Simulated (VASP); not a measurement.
# FeGe with PBE + D3 + U: from relaxation to properties

How well does PBE + D3 + U reproduce what experiment finds for FeGe? The cell is relaxed first, and properties follow on it. The steps: full relaxation (PBE + D3 + U), second relaxation and density, ELF and potential (PBE + D3 + U). The start is a cell from a database of measured crystal structures.

Calculated with VASP 6.6.1; PBE with D3, DFT+U (Fe d 6.2 eV), spin-polarised from a ferromagnetic start; plane waves and PAW (Ge_d, Fe).

Experimental background.

For FeGe, cubic B20 (bulk, quoted from earlier work, 290 K), “Chiral magnetic excitations in FeGe films” (2016, arxiv:1608.03582) quotes earlier work: lattice constant a (bulk cubic lattice constant) 4.701 Å [Literature value cited for bulk FeGe].

Report form: the programs' logs are mostly left out.

The database entry behind the starting cell differs from later determinations by our own check (about 0.2 % short), so it need not match the best structure at ambient conditions.

## Step 1: The starting structure

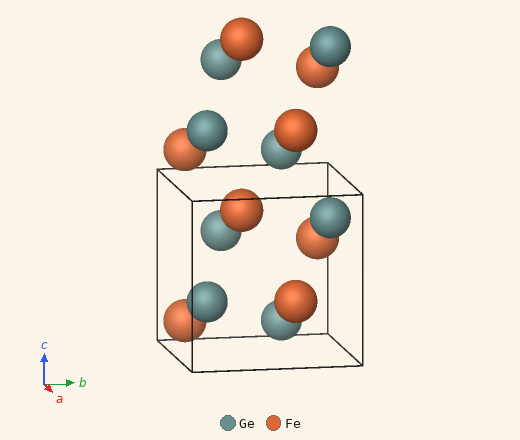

Start, viewed slightly off an axis; germanium teal, iron orange. 1×1×2 cells are drawn.

As a file:

```xyz
8
Lattice="4.6890 0.0000 0.0000 0.0000 4.6890 0.0000 0.0000 0.0000 4.6890" Properties=species:S:1:pos:R:3 pbc="T T T"
Ge    0.7409    1.6036    3.0854
Ge    1.6036    3.0854    0.7409
Ge    3.0854    0.7409    1.6036
Ge    3.9481    3.9481    3.9481
Fe    4.0560    2.9775    1.7115
Fe    2.9775    1.7115    4.0560
Fe    1.7115    4.0560    2.9775
Fe    0.6330    0.6330    0.6330
```

## Step 2: Full relaxation (PBE + D3 + U)

Properties are meant for the cell that this level of theory prefers, so cell and atoms are relaxed first (ISIF = 3) until forces and stress are small; EDIFFG sets the threshold. PBE, the usual starting point, adds the gradient of the density. A dispersion term adds the long-range attraction that semilocal functionals lack. D3 makes the C6 coefficients depend on coordination; zero damping switches the term off at short range. A Hubbard U penalises fractional filling of the localised shell, which semilocal functionals favour.

Input file INCAR:

```
SYSTEM = FeGe
PREC = Accurate
ENCUT = 410
EDIFF = 1E-06
NELM = 100
ISMEAR = -1
SIGMA = 0.05
LREAL = .FALSE.
ALGO = Normal
GGA = PE
IVDW = 11
NBANDS = 58
ISPIN = 2
MAGMOM = 0 0 0 0 3 3 3 3
LDAU = .TRUE.
LDAUTYPE = 2
LDAUL = -1 2
LDAUU = 0 6.2
LDAUJ = 0 0
LDAUPRINT = 1
LASPH = .TRUE.
LMAXMIX = 4
LORBIT = 11
LWAVE = .FALSE.
LCHARG = .FALSE.
KPAR = 4
IBRION = 2
NSW = 60
ISIF = 3
EDIFFG = -0.01
```

Input file POSCAR:

```
FeGe
1.0
    4.6890000000      0.0000000000      0.0000000000
    0.0000000000      4.6890000000      0.0000000000
    0.0000000000      0.0000000000      4.6890000000
Ge Fe
4 4
Direct
    0.1580000000      0.3420000000      0.6580000000
    0.3420000000      0.6580000000      0.1580000000
    0.6580000000      0.1580000000      0.3420000000
    0.8420000000      0.8420000000      0.8420000000
    0.8650000000      0.6350000000      0.3650000000
    0.6350000000      0.3650000000      0.8650000000
    0.3650000000      0.8650000000      0.6350000000
    0.1350000000      0.1350000000      0.1350000000
```

Input file KPOINTS:

```
Automatic mesh
0
Gamma
5 5 5
0 0 0
```

PAW data sets: Ge_d and Fe (PBE family, release 64).

Launch:

```
mpirun -np 4 vasp_std
```

Elapsed: 9.9 min, on 4 MPI ranks of Intel Xeon 6975P-C (Granite Rapids), shared host; peak memory 1.1 GiB; 39 min of CPU time.

The magnetic state follows from one typed start and may not be the lowest. The k-mesh is coarse for a metal. A U on the itinerant d states of such a compound is hard to justify; it moves the bands at the Fermi level and favours large moments. After so large a change of volume the plane waves of the start cell no longer fit, so the final stress carries a basis-set error. Dispersion corrections of this kind ignore metallic screening and tend to overbind metals. The run keeps the 12 symmetry operations of its start, so it cannot find a distortion of lower symmetry.

The steps of the relaxation (22 of 37):

```csv
step,energy less that of the first step (eV),largest force (eV/Å),pressure (GPa),volume (Å³)
1,0.0000,0.6099,14.65,103.10
3,-1.9117,0.3821,-1.53,133.44
4,-1.2036,0.3991,0.00,130.36
6,-1.5978,2.5948,153.31,132.19
8,-1.9119,0.3415,0.76,133.15
10,-1.9120,0.3592,-0.06,133.23
11,-1.9120,0.3547,0.15,133.21
13,-1.9126,0.3534,0.06,133.21
15,-1.9151,0.3465,0.00,133.23
16,-1.9185,0.3381,-0.01,133.26
18,-1.9366,0.2871,-0.23,133.42
20,-1.9780,0.1040,-1.81,134.07
22,-1.9793,0.0975,-1.34,133.98
23,-1.9800,0.0924,-0.95,133.92
25,-1.9807,0.0789,0.09,133.81
27,-1.9813,0.0662,0.68,133.78
28,-1.9826,0.0380,1.67,133.75
30,-1.9829,0.0345,2.64,133.73
32,-1.9833,0.0295,2.30,133.75
34,-1.9842,0.0119,1.02,133.82
35,-1.9846,0.0068,-0.24,133.91
37,-1.9846,0.0035,0.06,133.89
```

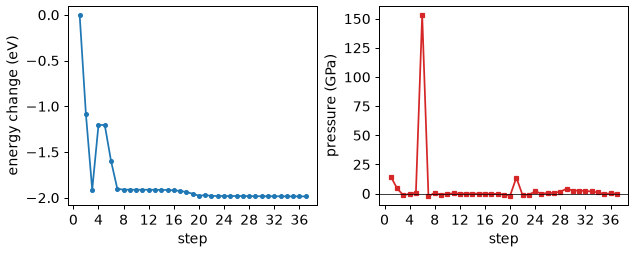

Energy and pressure along the relaxation.

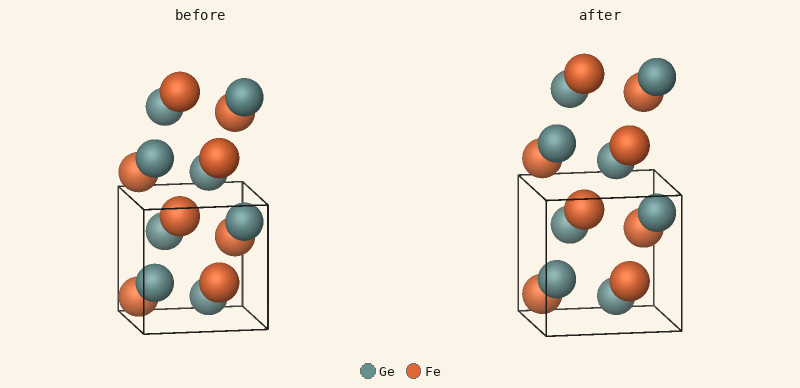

The structure before and after the relaxation, drawn at the same scale.

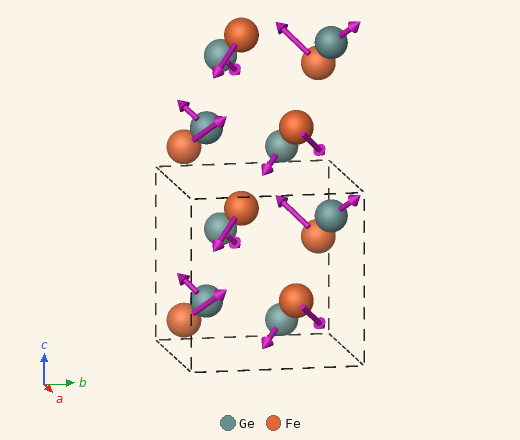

Displacements in the relaxation, exaggerated, measured against the changing cell; the longest in the cell stands for 0.10 Å. 1×1×2 cells are drawn.

```csv
"conventional cell, symmetrised",before,after,change
a (Å),4.689,5.116,+9.1 %
b (Å),4.689,5.116,+9.1 %
c (Å),4.689,5.116,+9.1 %
volume (Å³/atom),12.89,16.74,+29.9 %
```

The atoms that moved most (Å, as changes of fractional coordinates times the final cell):

```csv
atom,dx,dy,dz,length
Fe8,0.060,0.060,0.060,0.104
Fe5,-0.060,0.060,-0.060,0.104
Fe6,0.060,-0.060,-0.060,0.104
Fe7,-0.060,-0.060,0.060,0.104
Ge4,0.037,0.037,0.037,0.064
Ge1,-0.037,0.037,-0.037,0.064
Ge2,0.037,-0.037,-0.037,0.064
Ge3,-0.037,-0.037,0.037,0.064
```

Final coordinates:

```xyz
8
Lattice="5.1159 0.0000 0.0000 0.0000 5.1159 0.0000 0.0000 0.0000 5.1159" Properties=species:S:1:pos:R:3 pbc="T T T"
Ge    0.7716    1.7863    3.3296
Ge    1.7863    3.3296    0.7716
Ge    3.3296    0.7716    1.7863
Ge    4.3443    4.3443    4.3443
Fe    4.3651    3.3087    1.8071
Fe    3.3087    1.8071    4.3651
Fe    1.8071    4.3651    3.3087
Fe    0.7508    0.7508    0.7508
```

This step gave:

```
electrons                                         : 88
bands                                             : 58
irreducible k-points                              : 11
symmetry operations                               : 12
free energy (TOTEN)                               : -36.87 eV
energy at zero smearing                           : -36.85 eV
Fermi energy                                      : 6.186 eV
pressure                                          : 0.05978 GPa
moment of the cell, from the last line of the log : 13.21 μB
metallic                                          : yes
SCF cycles over all ionic steps                   : 278
```

Spin moment in the PAW sphere by atom:

```csv
atom,spin moment in the PAW sphere (μB)
Ge1,-0.09
Ge2,-0.09
Ge3,-0.09
Ge4,-0.09
Fe5,3.50
Fe6,3.50
Fe7,3.50
Fe8,3.50
```

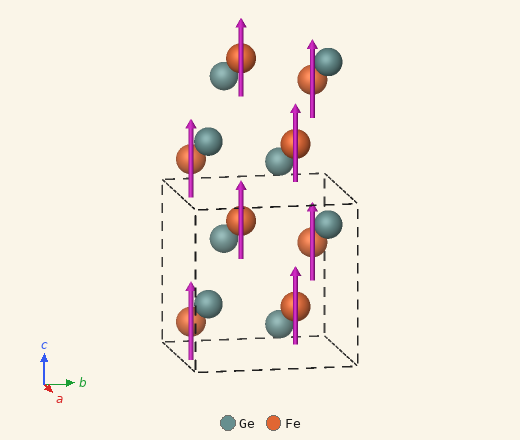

Spin moment in the PAW sphere as arrows, the longest 3.50 μB. Up and down stand for the sign. Arrows give size and sign along the axis of quantisation, drawn up and down the page. 1×1×2 cells are drawn.

It ends with a largest force of 0.003 eV/Å and a pressure of 0.06 GPa. The volume lies +29.9 % from that of the database's start. That is far more than a functional's usual error.

## Step 3: Second relaxation

A relaxation keeps the plane waves of the cell it began with, so it is repeated from the new cell, on a basis made for it.

INCAR is that of step 2.

Input file POSCAR:

```
FeGe
1.0
    5.1158878280      0.0000000000      0.0000000000
    0.0000000000      5.1158878280      0.0000000000
    0.0000000000      0.0000000000      5.1158878280
Ge Fe
4 4
Direct
    0.1508306556      0.3491693444      0.6508306556
    0.3491693444      0.6508306556      0.1508306556
    0.6508306556      0.1508306556      0.3491693444
    0.8491693444      0.8491693444      0.8491693444
    0.8532422822      0.6467577178      0.3532422822
    0.6467577178      0.3532422822      0.8532422822
    0.3532422822      0.8532422822      0.6467577178
    0.1467577178      0.1467577178      0.1467577178
```

KPOINTS is that of step 2.

Launch:

```
mpirun -np 4 vasp_std
```

The job ended after 10 min (4 MPI ranks; peak memory 1.3 GiB).

The steps of the relaxation:

```csv
step,energy less that of the first step (eV),largest force (eV/Å)
1,0.0000,0.3206
2,0.4586,0.2106
3,-1.3556,0.0496
4,-1.3667,0.0338
5,-1.3745,0.0149
6,-1.3746,0.0131
7,-1.4621,0.6709
8,-2.0772,0.0189
9,-2.0775,0.0125
10,-2.0778,0.0051
11,-2.0779,0.0036
12,-2.0779,0.0028
13,-2.0779,0.0025
14,-2.0779,0.0023
```

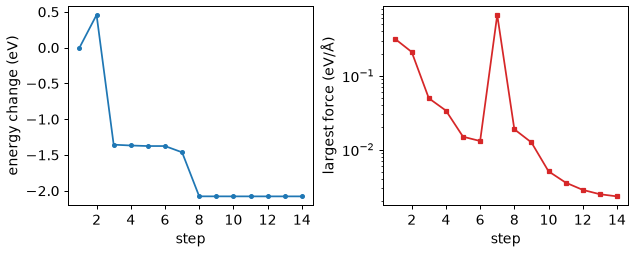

Energy and largest force along the relaxation.

This step gave:

```yaml
free_energy_toten: -37.02 eV
energy_at_zero_smearing: -36.99 eV
fermi_energy: 6.181 eV
pressure: 0.07751 GPa
scf_cycles_over_all_ionic_steps: 286
```

It ends with a largest force of 0.002 eV/Å and a pressure of 0.08 GPa. The volume moved by under 0.01 %, so the volume is settled.

## Step 4: Density, ELF and potential (PBE + D3 + U)

A single point on the relaxed cell gives a clean self-consistent state, with density, ELF and potential written out.

INCAR, as its differences from that of step 3:

```diff
@@ -24,7 +24,5 @@
 LWAVE = .FALSE.
-LCHARG = .FALSE.
-KPAR = 4
-IBRION = 2
-NSW = 60
-ISIF = 3
-EDIFFG = -0.01
+LCHARG = .TRUE.
+ISIF = 2
+LELF = .TRUE.
+LVHAR = .TRUE.
```

Input file POSCAR:

```
FeGe
1.0
    5.1158574894      0.0000000000      0.0000000000
    0.0000000000      5.1158574894      0.0000000000
    0.0000000000      0.0000000000      5.1158574894
Ge Fe
4 4
Direct
    0.1507980337      0.3492019663      0.6507980337
    0.3492019663      0.6507980337      0.1507980337
    0.6507980337      0.1507980337      0.3492019663
    0.8492019663      0.8492019663      0.8492019663
    0.8532391411      0.6467608589      0.3532391411
    0.6467608589      0.3532391411      0.8532391411
    0.3532391411      0.8532391411      0.6467608589
    0.1467608589      0.1467608589      0.1467608589
```

KPOINTS is that of step 3.

Launch:

```
mpirun -np 4 vasp_std
```

Wall time 3.4 min (4 MPI ranks); peak memory 0.71 GiB.

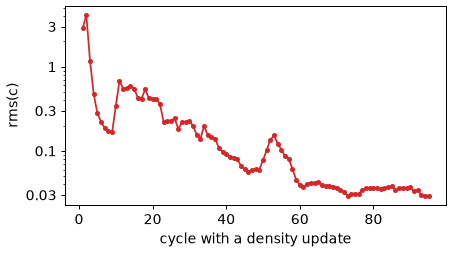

The change of the charge density, rms(c), over the last cycles.

EDIFF was not reached within NELM cycles, so the run counts as unconverged.

At the end rms(c) stands at 3e-02, with no steady fall over the second half of the cycles shown.

## Step 5: What came out

| Quantity | Value |
| --- | --- |
| relaxed volume | 16.74 Å³/atom |
| relaxed conventional cell a, b, c | 5.116, 5.116, 5.116 Å |
| space group after relaxing, within 0.02 Å | P2_13 (No. 198) |

With PBE + D3 + U, FeGe relaxes to 16.74 Å³/atom in space group P2_13. Against the listed cell the volume lies +29.9 %. That is far more than a functional's usual error: the listed cell, the magnetic state or a missing interaction may be at fault. Not obtained: density, ELF and potential (PBE + D3 + U), because the run did not converge. Spin-orbit coupling is left out; it would split some degenerate bands. The k-sampling is coarse for a metal, so the Fermi level, moments, pressures and the shape of the cell carry errors. Only the typed magnetic starts were tried, so the magnetic ground state may differ and with it the other results. In such a metal, moments, volume and the states at the Fermi level hinge on the chosen U. No search among competing phases was made, and a listed structure need not be the one stable at ambient conditions. All values are for a static lattice at zero temperature.

Comparison with the measured values:

| quantity | measured | PBE with D3, DFT+U |
| --- | --- | --- |
| lattice constant a (Å) | 4.701 | 5.116 (+8.8 %) |

Measured values from arxiv:1608.03582 (2016).

How well it matches: The lattice constant a is off by +8.8 %. The magnetic state of these runs (an ordered one) need not be that of the sample, so the match is not graded. Zero-point motion and thermal expansion (measured at up to 290 K) are not in the computed lattice constants.

[Lines on the potential files, build, host, timing and source positions are cut from VASP's logs without a mark.]

[Logs are printed without paths, hosts, clocks, repeated set-up lines and the standing remarks that a program may print on its own settings, such as how far it seeks lower states.]

[Hosts, paths, dates, database ids (printed as entryN), source tags and the programs' standing remarks are cut or masked in the printed files.]

[A measured line is paired with the nearest computed mode of its activity, which favours agreement.]

[In band tables of VASP the shares of atoms and orbitals are scaled to a sum of 1 inside the atoms' spheres.]
